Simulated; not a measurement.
# Run report: MnAu, single-point calculation

The run: single-point calculation of MnAu (Pm-3m, 2 atoms in the cell). Method and program: DFT PBE, scalar-relativistic, plane waves, PAW, spin-polarised.

The structure derives from a Materials Project entry. It belongs to a series of runs on one base structure; here: as before, with the keys of group bands set back to the reference's. Figures and captions count atoms from 1; the log counts them from 0 in places.

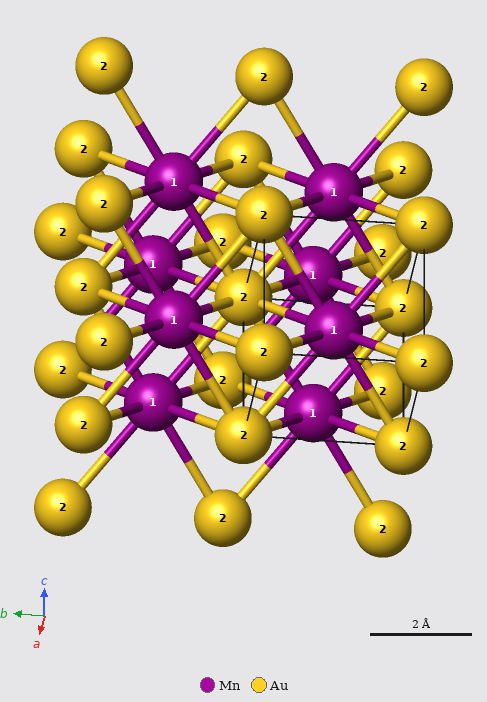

*The structure (ball-and-stick view of the cell of the calculation, repeated 2 × 2 × 2, seen at an oblique angle; atoms are numbered from 1 in the order of the input).*

Input file:
```yaml
crystal:
  lattice:
    - [3.20775807, 0.0, 0.0]
    - [0.0, 3.20775807, 0.0]
    - [0.0, 0.0, 3.20775807]
  atoms:
    - { symbol: Mn, position: [0.5, 0.5, 0.5], spin: 4.46 }
    - { symbol: Au, position: [0.0, 0.0, 0.0], spin: 0.17 }
basis:
  ecutwfc: 410
  ecutrho_ratio: 10
kpoints:
  mp_grid: { grid: [4, 4, 4] }
hamiltonian:
  xc: pbe
scf:
  occupations: { method: gaussian, width: 0.1 }
  lower_state_search: "off"
  max_iter: 51
output:
  forces: true
  stress: true
  eigenvalues: true
  populations: true
magnetization:
  spin_polarized: true
```

Machine: 1 thread of an x86-64 CPU, shared host.

Launch command:
```bash
dft run input.yaml --threads 1 --pin off --max-ram 1331MiB --backend cpu --events-out ev --progress --plain --runs-dir out
```

Output:
```
Warning: basis.ecutwfc = 410 eV is below the records' recommended 420 eV, and the density's cutoff is lower with it unless basis.ecutrho_ratio is high enough to keep the records' density cutoff: compare with a run at a higher cutoff
Engine: dft, x86_64-unknown-linux-gnu
Pseudopotentials: kind: paw
Pseudopotential: Mn, paw, valence charge 15, recommended cutoff 420 eV (normal), Mn.paw
Pseudopotential: Au, paw, valence charge 19, recommended cutoff 420 eV (normal), Au.paw
Functional definition: PBE
  parameter kappa = 0.804
  parameter beta = 0.06672455060314922
  exchange = pbe_x(kappa = kappa, mu = beta*pi^2/3)
  correlation = pbe_c(beta = beta)
Crystal: 2 atoms, lattice volume = 33.007 Å³
Basis set: ecut = 410 eV, 619 PW (Γ), exchange–correlation on 72×72×72 points (8 copies of the dense FFT grid, shifted against one another)
Bands: 24, of which v1, the nominal top of the filled ones, is band 17 counted from 1 (16 counted from 0)
Symmetry: 48 space group operations
Space group: Pm-3m (ITA 221), of the structure as read, at distance tolerance 3.2e-5 Å
Magnetic group: BNS 221.92 (UNI 1594), of the structure as read, at distance tolerance 3.2e-5 Å
k-points: 10 of 64
Non-local potential: Mn, projectors of the file, l = 0: 3, l = 1: 2, l = 2: 3, l = 3: 1
Non-local potential: Au, projectors of the file, l = 0: 3, l = 1: 2, l = 2: 2, l = 3: 1
PAW form: soft (Blöchl's): semilocal exchange-correlation on the pseudo side does not see the compensation charge
PAW one-centre angular grid: Mn, 590 points (default); XC on 64 Gauss nodes
PAW one-centre angular grid: Au, 590 points (default); XC on 64 Gauss nodes
Initial density: superposition of atomic densities (chi_scale 0.1, normalization cell, long waves kept (reshape's long-wave potential 0.00 eV rms))
Starting moments: Σ|m| = 4.63 μB on 2 of 2 sites
Initial wavefunctions: pseudopotential atomic-orbital guess
Functional: x = pbe(κ = 0.804, μ = 0.2195149727645171), c = pbe(β = 0.06672455060314922)
SCF iter   1: F=—  HF=-17066.883341 eV  |F-HF|=—  |Δ(HF+E_count)|=         —  Δρ=5.97e-1 (↑2.11e-1 ↓5.97e-1)  dr2=2.68e2  dr2_m=1.66e1  M=1.458 μB ∫|m|=1.461 μB  β_m=0.30  ethr=3.10e-3  ⟨swp⟩=4.7  Hψ=1799  notcnv=0
preconditioner: auto → none  [insulator: Δε(μ)=0.116 eV  Ē_g=10.030 eV  σ=0.100 eV  W_gap=0.59  n_scr=6 (ndim 8)  ℏωp=27.4 eV  f_vac=0.000  D(μ)=1.47/eV (n_scr^D=18)  ε∞_Penn≈8.5]
SCF iter   2: F=—  HF=-17112.913930 eV  |F-HF|=—  |Δ(HF+E_count)|=    4.60e1  Δρ=6.15e-1 (↑6.15e-1 ↓2.67e-1)  dr2=2.86e2  dr2_m=1.18e1  M=1.027 μB ∫|m|=1.030 μB  β_m=0.30  ethr=3.10e-3  ⟨swp⟩=5.9  Hψ=1749  notcnv=0  defer=36
SCF iter   3: F=—  HF=-17053.732252 eV  |F-HF|=—  |Δ(HF+E_count)|=    5.92e1  Δρ=1.91e-1 (↑1.91e-1 ↓1.42e-1)  dr2=4.23e1  dr2_m=3.70e-1  M=2.200 μB ∫|m|=2.277 μB  β_m=0.30  ethr=3.10e-3  ⟨swp⟩=4.0  Hψ=1369  notcnv=0  defer=39
SCF iter   4: F=—  HF=-17047.870451 eV  |F-HF|=—  |Δ(HF+E_count)|=    5.86e0  Δρ=1.29e-1 (↑1.29e-1 ↓4.27e-2)  dr2=2.34e0  dr2_m=2.18e0  M=3.747 μB ∫|m|=3.761 μB  β_m=0.30  ethr=3.10e-3  ⟨swp⟩=3.6  Hψ=1191  notcnv=0  defer=39
SCF iter   5: F=—  HF=-17048.168142 eV  |F-HF|=—  |Δ(HF+E_count)|=   2.98e-1  Δρ=9.36e-2 (↑4.23e-2 ↓9.36e-2)  dr2=2.03e0  dr2_m=1.27e0  M=3.967 μB ∫|m|=3.994 μB  β_m=0.30  ethr=3.10e-3  ⟨swp⟩=3.2  Hψ=1015  notcnv=0  defer=33
SCF iter   6: F=—  HF=-17047.996081 eV  |F-HF|=—  |Δ(HF+E_count)|=   1.72e-1  Δρ=5.71e-2 (↑4.82e-2 ↓5.71e-2)  dr2=6.51e-2  dr2_m=8.35e-1  M=3.969 μB ∫|m|=4.021 μB  β_m=0.30  ethr=3.10e-3  ⟨swp⟩=2.1  Hψ=745  notcnv=0  defer=34
SCF iter   7: F=—  HF=-17048.101569 eV  |F-HF|=—  |Δ(HF+E_count)|=   1.05e-1  Δρ=4.52e-2 (↑4.52e-2 ↓3.65e-2)  dr2=2.69e-2  dr2_m=5.00e-1  M=3.969 μB ∫|m|=4.044 μB  β_m=0.30  ethr=1.91e-4  ⟨swp⟩=2.2  Hψ=781  notcnv=0  defer=34
SCF iter   8: F=—  HF=-17048.185544 eV  |F-HF|=—  |Δ(HF+E_count)|=   8.40e-2  Δρ=4.13e-2 (↑4.13e-2 ↓2.24e-2)  dr2=1.34e-1  dr2_m=3.05e-1  M=3.970 μB ∫|m|=4.064 μB  β_m=0.30  ethr=7.92e-5  ⟨swp⟩=2.2  Hψ=757  notcnv=0  defer=34
Mixer restart at iter 8: flushing history
spin-set hold released at iteration 8 (site moments contracting): the magnetisation degrees of freedom join the quasi-Newton model from the next iteration; the mixer history was flushed
SCF iter   9: F=—  HF=-17048.208195 eV  |F-HF|=—  |Δ(HF+E_count)|=   2.27e-2  Δρ=3.06e-2 (↑1.88e-2 ↓3.06e-2)  dr2=7.30e-2  dr2_m=1.81e-1  M=4.062 μB ∫|m|=4.151 μB  β_m=0.41  ethr=7.92e-5  ⟨swp⟩=2.4  Hψ=958  notcnv=0  defer=34
SCF iter  10: F=—  HF=-17048.244588 eV  |F-HF|=—  |Δ(HF+E_count)|=   3.64e-2  Δρ=2.62e-2 (↑2.62e-2 ↓1.10e-2)  dr2=1.09e-1  dr2_m=9.94e-2  M=4.059 μB ∫|m|=4.166 μB  β_m=0.30  ethr=7.92e-5  ⟨swp⟩=2.1  Hψ=977  notcnv=0  defer=34
SCF iter  11: F=—  HF=-17048.256099 eV  |F-HF|=—  |Δ(HF+E_count)|=   1.15e-2  Δρ=1.39e-2 (↑1.39e-2 ↓1.34e-2)  dr2=3.43e-3  dr2_m=5.60e-2  M=4.284 μB ∫|m|=4.365 μB  β_m=0.44  ethr=7.92e-5  ⟨swp⟩=2.5  Hψ=858  notcnv=0  defer=33
SCF iter  12: F=—  HF=-17048.270575 eV  |F-HF|=—  |Δ(HF+E_count)|=   1.45e-2  Δρ=3.24e-3 (↑2.72e-3 ↓3.24e-3)  dr2=4.47e-4  dr2_m=2.55e-3  M=4.344 μB ∫|m|=4.438 μB  β_m=0.56  ethr=1.01e-5  ⟨swp⟩=2.0  Hψ=793  notcnv=0  defer=33
SCF iter  13: F=—  HF=-17048.271792 eV  |F-HF|=—  |Δ(HF+E_count)|=   1.22e-3  Δρ=2.75e-3 (↑2.52e-3 ↓2.75e-3)  dr2=2.10e-4  dr2_m=2.07e-3  M=4.343 μB ∫|m|=4.430 μB  β_m=0.78  ethr=1.32e-6  ⟨swp⟩=2.1  Hψ=758  notcnv=0  defer=33
SCF iter  14: F=—  HF=-17048.272481 eV  |F-HF|=—  |Δ(HF+E_count)|=   6.89e-4  Δρ=1.33e-4 (↑1.20e-4 ↓1.33e-4)  dr2=8.85e-6  dr2_m=3.56e-6  M=4.344 μB ∫|m|=4.433 μB  β_m=0.68  ethr=6.16e-7  ⟨swp⟩=2.2  Hψ=785  notcnv=0  defer=32
SCF iter  15: F=—  HF=-17048.272483 eV  |F-HF|=—  |Δ(HF+E_count)|=   1.82e-6  Δρ=2.24e-4 (↑2.24e-4 ↓2.18e-4)  dr2=2.70e-7  dr2_m=1.47e-5  M=4.344 μB ∫|m|=4.433 μB  β_m=0.68  ethr=2.60e-8  ⟨swp⟩=2.0  Hψ=681  notcnv=0  defer=32
SCF iter  16: F=—  HF=-17048.272486 eV  |F-HF|=—  |Δ(HF+E_count)|=   3.40e-6  Δρ=9.03e-5 (↑8.85e-5 ↓9.03e-5)  dr2=7.13e-8  dr2_m=2.40e-6  M=4.344 μB ∫|m|=4.433 μB  β_m=0.84  ethr=2.94e-10  ⟨swp⟩=9.1  Hψ=2255  notcnv=0
SCF iter  17: F=—  HF=-17048.272487 eV  |F-HF|=—  |Δ(HF+E_count)|=   6.32e-7  Δρ=2.16e-5 (↑1.99e-5 ↓2.16e-5)  dr2=4.73e-9  dr2_m=1.29e-7  M=4.344 μB ∫|m|=4.433 μB  β_m=0.89  ethr=2.10e-10  ⟨swp⟩=3.6  Hψ=1297  notcnv=0
SCF iter  18: F=-17048.272487 eV  HF=-17048.272487 eV  |F-HF|=7.28e-12  |Δ(HF+E_count)|=   3.64e-8  Δρ=1.98e-6 (↑1.98e-6 ↓1.82e-6)  dr2=3.52e-10  dr2_m=1.02e-9  M=4.344 μB ∫|m|=4.433 μB  ethr=1.39e-11  ⟨swp⟩=3.4  Hψ=1168  notcnv=0
SCF 1 converged in 18 iterations: F = -17048.272487 eV  dr2 = 3.52e-10
  greatest PAW one-centre occupation: 1.002 electrons in one spin orbital (limit 2), on the Mn atom at site 0 (counted from 0), in its partial waves of l = 1
```

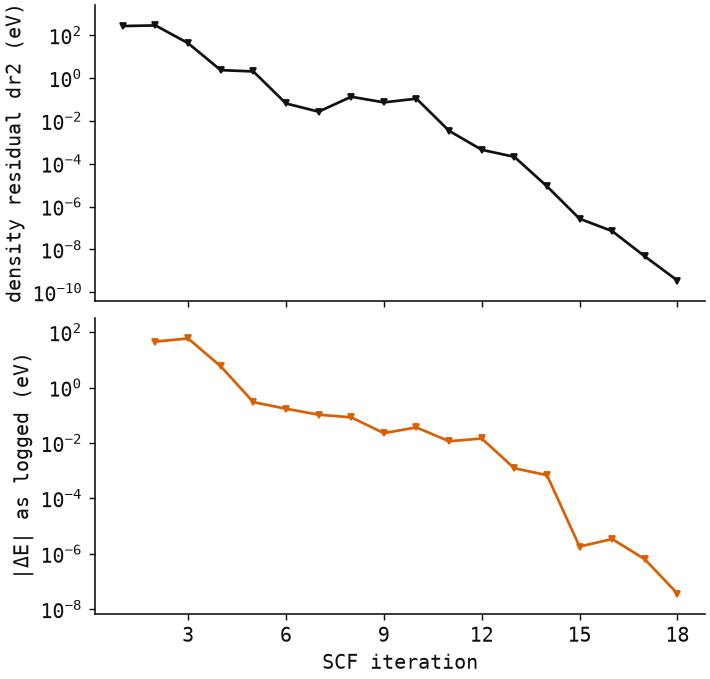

*Convergence of the self-consistent field: density residual dr2 and size of the energy change against the SCF iteration.*

The residual comes down, with one marked jump up, by a factor of about 5, at step 8.

```
SCF converged after 18 iterations
Magnetization: 4.3437 μB (19.1719 up, 14.8281 down)
Absolute magnetization: 4.4339 μB (∫|ρ↑−ρ↓|, with the PAW one-centre terms)
Spin contamination: 0.0773 ħ² per cell (⟨S²⟩ above its minimum at these occupations)
Per-site moments (μB) at R_I (Å): [(4.054078137325249, 1.1459249908484985), (0.1571936653533366, 1.1459249908484985)]
Free energy (F): -17048.272487 eV
Harris-Foulkes:  -17048.272487 eV  (|F-HF|=7.28e-12)
Internal energy: -17048.266963 eV  (E = F + TS)
E sigma→0 (E₀):  -17048.269725 eV
Entropy (-TS):   -0.005524 eV (-2.762 meV/atom)
Fermi energy:    17.637726 eV
--- Per-component energies (eV) ---
  E_band       = -482.422343
  E_kinetic    = 903.621720
  E_local      = -3706.825478  (includes V_loc(G=0)·N_el)
  E_nonlocal   = 321.452089
  E_hartree    = 1542.044789
  E_xc         = -340.264785
  E_vxc        = -418.798001  (∫ρ·V_xc dr)
  E_paw        = -11010.487858  (= ΣΔE_a)
  E_vpaw       = -665.963256  (= ΣTr[D̂ρ^β])
  E_aug_tail   = -0.000066  (compensation charges beyond the density's cutoff)
  E_ewald      = -4757.807373
  E_smearing   = -0.005524  (= −TS)
  E_closure    = -0.000000  (closes the sum)
  Σ components = -17048.272487   (vs F -17048.272487, Δ=0.00e0)
--- Forces (eV/Å), atoms counted from 1 ---
  atom   1  Mn     0.00000000    -0.00000000    -0.00000000
  atom   2  Au    -0.00000000    -0.00000000     0.00000000
  max |Σ_I F_I| component: 1.03e-29 eV/Å
--- Stress (GPa, compression-positive) ---
        1.366849       0.000000       0.000000
        0.000000       1.366849       0.000000
        0.000000       0.000000       1.366849
  P = ⅓ Tr σ = 1.3668 GPa (13.668 kbar)
--- Band table (eV; the first three rows and the last of 20) ---
  k-point 0 ↑: bands = ["-88.5660", "-64.1197", "-39.9808", "-39.9808", "-39.9808", "-32.8495", "-32.8495", "-32.8495", "8.1622", "11.1393", "11.1393", "13.0695", "13.0695", "13.0695", "14.9620", "14.9620", "15.8224", "15.8224", "15.8224", "23.5813", "23.5813", "23.5813", "28.8873", "30.6428"]
  k-point 1 ↑: bands = ["-88.5656", "-64.1189", "-39.9960", "-39.9793", "-39.9793", "-32.8622", "-32.8492", "-32.8492", "9.1860", "11.4969", "11.6662", "12.9567", "12.9567", "13.3233", "14.5336", "15.1139", "15.1486", "15.1486", "15.5174", "19.3877", "25.6171", "25.6171", "29.5735", "30.0600"]
  k-point 2 ↑: bands = ["-88.5653", "-64.1182", "-40.0111", "-39.9778", "-39.9778", "-32.8750", "-32.8489", "-32.8489", "10.7250", "12.0047", "12.4201", "12.8467", "12.8467", "13.6768", "13.9517", "14.6164", "14.6164", "15.1128", "15.2390", "16.0522", "29.4806", "29.4806", "29.5234", "30.2775"]
  k-point 9 ↓: bands = ["-88.4479", "-59.7400", "-39.8695", "-39.8695", "-39.8695", "-28.5796", "-28.5796", "-28.5796", "11.8076", "11.8076", "11.8076", "14.5468", "14.5468", "16.2446", "16.2446", "16.2446", "19.6339", "19.6339", "20.6349", "24.3229", "24.3229", "24.3229", "24.6302", "25.1946"]
--- Löwdin populations: 2 sites ---
  site symbol       q [e]    m [muB]
     0     Mn     14.5012     4.2287
     1     Au     18.9706     0.1549
  spilling = 0.015536 (of n_electrons = 34.000000)
```

File populations.tsv:
```
# site	symbol	l	j	q_up	q_dn
# orbitals = lowdin
# n_electrons = 34.000000
# spilling = 0.015536
0	Mn	0_3S	-	0.999744	0.999825
0	Mn	0_4S	-	0.482227	0.450057
0	Mn	1_3P	-	2.999657	2.999363
0	Mn	2_3D	-	4.883340	0.686984
1	Au	0_5S	-	0.996160	0.995406
1	Au	0_6S	-	0.651141	0.659925
1	Au	1_5P	-	2.998545	2.996991
1	Au	2_5D	-	4.916882	4.755545
```

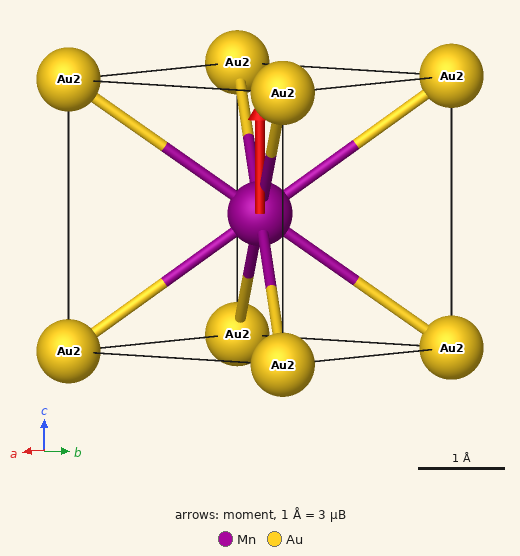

*Magnetic moments of the sites as red arrows (ball-and-stick view of the cell of the calculation, seen at an oblique angle; atoms are numbered from 1 in the order of the input); small moments hardly show. The run is collinear, so the axis drawn is arbitrary.*

Site moments: Mn1 (4.05 μB); Au2 (0.16 μB). They are counted near the atoms and needn't add up to the moment of the cell.

Results in brief:

```json
{"quantity": "outcome", "value": "converged"}
{"quantity": "space group (tolerance 0.01 Å)", "value": "Pm-3m (221)"}
{"quantity": "electrons treated", "value": "34"}
{"quantity": "free energy", "value": "−17048.2725 eV"}
{"quantity": "Fermi energy", "value": "17.638 eV"}
{"quantity": "gap on the k-point mesh", "value": "none (metallic)"}
{"quantity": "net moment of the cell", "value": "4.34 μB"}
{"quantity": "integrated absolute moment", "value": "4.43 μB"}
{"quantity": "pressure", "value": "1.37 GPa"}
{"quantity": "largest force (length of the vector)", "value": "under 0.001 eV/Å"}
{"quantity": "wall time", "value": "6.9 s"}
{"quantity": "peak memory", "value": "0.36 GiB"}
```

Notes:

The k-point mesh is coarse (a preliminary or cheap run), so energies and forces are approximate. The program warns: the cutoff is below the recommended one. Spin–orbit coupling is left out, which matters for Au.
